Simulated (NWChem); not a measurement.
**C2H2F2 (vinylidene fluoride): PBE0/6-311G(2df,2pd)**

Aim: the vertical ionisation energy of C2H2F2 (vinylidene fluoride) at PBE0/6-311G(2df,2pd), from 2 runs. 

The results are computed with NWChem 7.3.0.

**Experimental background.**

NIST CCCBDB quotes, for the gas: dipole moment 1.38 D.

The runs below are set against these values where they give the same quantity.

## 1. The structure to begin with

C2H2F2 has 6 atoms, charge 0, and is taken as a singlet. SMILES: `C=C(F)F`. Geometry: relaxed at PBE0-D4/def2-TZVP.

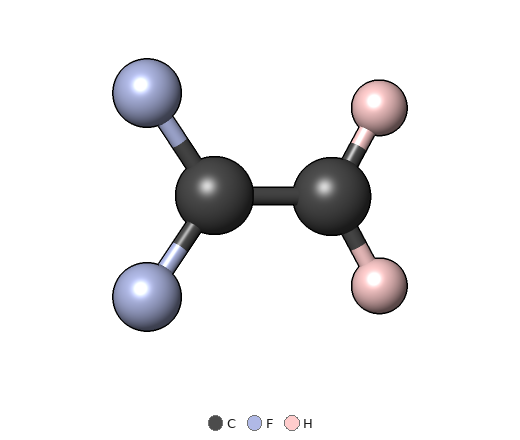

The structure, seen from a chosen angle (carbon dark grey, fluorine light blue, hydrogen pink).

## 2. The energy at PBE0/6-311G(2df,2pd)

The input, run.nw:

```
start run
title "C2H2F2"
memory 2200 mb

geometry noautosym nocenter noautoz
  C       -0.115900       0.471000      -0.544400
  C        0.105000      -0.394600       0.420100
  F       -0.454900      -0.363600       1.607600
  F        0.919200      -1.422100       0.343000
  H        0.394200       0.360600      -1.488400
  H       -0.805600       1.284800      -0.384200
end

basis "ao basis" spherical bse
  * library "6-311G(2df,2pd)"
end

dft
  xc pbe0
  mult 1
  grid fine
  convergence energy 1e-08
  iterations 100
  mulliken
  noprint "final vectors analysis"
end

task dft
```

Started as:

```sh
$ nwchem run.nw > run.out
```

Log:

```text
[...]
          Wavefunction type:  closed shell.
          No. of atoms     :     6
          No. of electrons :    32
[...]
          Charge           :     0
          Spin multiplicity:     1
[...]
          AO basis - number of functions:   148
[...]
              XC Information
              --------------
                         PBE0 Method XC Functional
                     Hartree-Fock (Exact) Exchange  0.250
          PerdewBurkeErnzerhof Exchange Functional  0.750
            Perdew 1991 LDA Correlation Functional  1.000 local
           PerdewBurkeErnz. Correlation Functional  1.000 non-local
[...]
 d= 0,ls=0.0,diis     1   -276.7724615709 -3.95D+02  5.59D-03  1.15D+00     3.7
[...]
 d= 0,ls=0.0,diis    10   -276.8769782256 -6.15D-10  1.11D-07  1.37D-09    32.7
         Total DFT energy =     -276.876978225590
      One electron energy =     -616.620877628887
           Coulomb energy =      253.750402957521
    Exchange-Corr. energy =      -32.259703746747
 Nuclear repulsion energy =      118.253200192523
[...]
      Total Density - Mulliken Population Analysis
     ---------------------------------------------
    Atom       Charge   Shell Charges
 -----------   ------   -------------------------------------------------------
    1 C    6     6.13   1.10  0.88  0.66  0.73  1.44  0.41  0.85  0.01  0.03  0.00
    2 C    6     5.53   1.10  0.88  0.59  0.77  1.33  0.20  0.36  0.05  0.21  0.03
    3 F    9     9.20   1.08  0.92  1.17  1.09  2.35  0.85  1.73  0.00  0.02  0.00
    4 F    9     9.20   1.08  0.92  1.17  1.09  2.35  0.85  1.73  0.00  0.02  0.00
    5 H    1     0.97   0.26  0.53  0.12  0.01  0.04  0.00
    6 H    1     0.97   0.26  0.53  0.12  0.01  0.04  0.00
[...]
```

It took 33 s on 1 thread of Intel Xeon Platinum 8488C (Sapphire Rapids), shared host; peak memory 0.12 GiB.

## 3. The doublet cation at the same level

The input, a.nw:

```
START a
memory stack 880 mb heap 220 mb global 1100 mb
charge 1

GEOMETRY noautosym nocenter noautoz
  C       -0.115900       0.471000      -0.544400
  C        0.105000      -0.394600       0.420100
  F       -0.454900      -0.363600       1.607600
  F        0.919200      -1.422100       0.343000
  H        0.394200       0.360600      -1.488400
  H       -0.805600       1.284800      -0.384200
END

BASIS spherical bse
  C library "6-311G(2df,2pd)"
  F library "6-311G(2df,2pd)"
  H library "6-311G(2df,2pd)"
END

DFT
  xc pbe0
  mult 2
  grid fine
  convergence energy 1e-08
  maxiter 100
  mulliken
  noprint "final vectors analysis"
END

TASK dft energy
```

Started as:

```sh
$ nwchem a.nw > a.out
```

Log:

```text
[...]
          Wavefunction type:  spin polarized.
          No. of atoms     :     6
          No. of electrons :    31
[...]
          Charge           :     1
          Spin multiplicity:     2
[...]
          AO basis - number of functions:   148
[...]
              XC Information
              --------------
                         PBE0 Method XC Functional
                     Hartree-Fock (Exact) Exchange  0.250
          PerdewBurkeErnzerhof Exchange Functional  0.750
            Perdew 1991 LDA Correlation Functional  1.000 local
           PerdewBurkeErnz. Correlation Functional  1.000 non-local
[...]
 d= 0,ls=0.0,diis     1   -276.2951069426 -3.95D+02  4.88D-03  5.68D-01     4.7
[...]
 d= 0,ls=0.0,diis    12   -276.4979074929 -6.66D-10  1.86D-08  2.66D-11    52.5
[...]
         Total DFT energy =     -276.497907492871
      One electron energy =     -606.915611561665
           Coulomb energy =      244.054290543311
    Exchange-Corr. energy =      -31.889786667040
 Nuclear repulsion energy =      118.253200192523
[...]
      Total Density - Mulliken Population Analysis
     ---------------------------------------------
    Atom       Charge   Shell Charges
 -----------   ------   -------------------------------------------------------
    1 C    6     5.74   1.10  0.88  0.63  0.79  1.38  0.37  0.53  0.01  0.03  0.00
    2 C    6     5.42   1.10  0.88  0.57  0.81  1.29  0.20  0.21  0.05  0.27  0.04
    3 F    9     9.04   1.08  0.92  1.15  1.11  2.33  0.85  1.58  0.00  0.02  0.00
    4 F    9     9.04   1.08  0.92  1.15  1.11  2.33  0.85  1.58  0.00  0.02  0.00
    5 H    1     0.88   0.26  0.51  0.05  0.01  0.04  0.00
    6 H    1     0.88   0.26  0.51  0.05  0.01  0.04  0.00
[...]
      <S2> =      0.7527 (Exact =     0.7500)
[...]
```

Wall time 53 s (1 thread of Intel Xeon Platinum 8488C (Sapphire Rapids), shared host); peak memory 0.12 GiB.

## 4. What came out

At PBE0/6-311G(2df,2pd):

```
                                          quantity          value
                      singlet C2H2F2: total energy  -276.87698 Eh
                     singlet C2H2F2: dipole moment         1.05 D
                      doublet cation: total energy  -276.49791 Eh
                              doublet cation: ⟨S²⟩          0.753
vertical ionisation energy (to the doublet cation)      10.315 eV
```

Removing an electron at fixed nuclei costs 10.32 eV (995 kJ/mol). Mulliken charges (singlet C2H2F2) run from -0.20 on F3 to +0.47 on C2. At PBE0/6-311G(2df,2pd): The measured dipole moment is 1.38 D (NIST CCCBDB); the computed value is 0.33 D (24 %) too low. Mulliken charges (doublet cation) run from -0.04 on F3 to +0.58 on C2.
